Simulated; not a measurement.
# How the lattice of TaC takes up heat

TaC, cubic, space group Fm3̄m (No. 225), with a = 4.440 Å. The phonons behind the curve were computed with PBEsol by linear response on a 4 × 4 × 4 mesh of wavevectors (a plane-wave cutoff of 420 eV and 16 × 16 × 16 k-points), at the computed lattice constants.

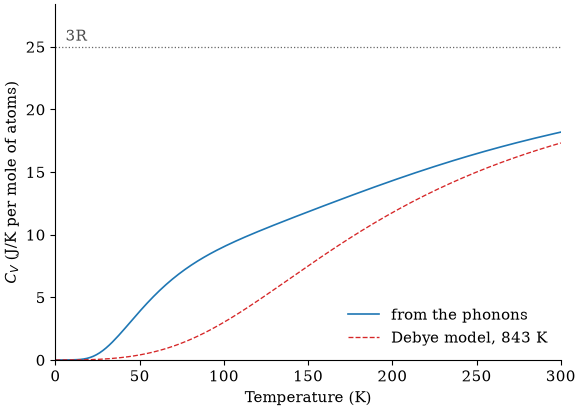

At 300 K the heat capacity is 18.2 J/K per mole of atoms, 73 % of the classical 3R = 24.9. Half of 3R is reached at 163 K. The highest phonon frequency is 697 cm⁻¹, which corresponds to 1003 K: far below that temperature the stiffest modes are hardly excited. The dashed line is a Debye model with 843 K, taken from the second moment of the spectrum. It departs most near 94 K, where it is 6.1 J/K lower than the sum over the computed modes. All of this is harmonic, at constant volume.

Cost of the run (DFPT phonons, PBEsol, TaC, 2 atoms, k-mesh 16×16×16, cutoff 420 eV, q-mesh 4×4×4): 3.6 min of wall time on 4 threads of Arm Neoverse V2, shared host.
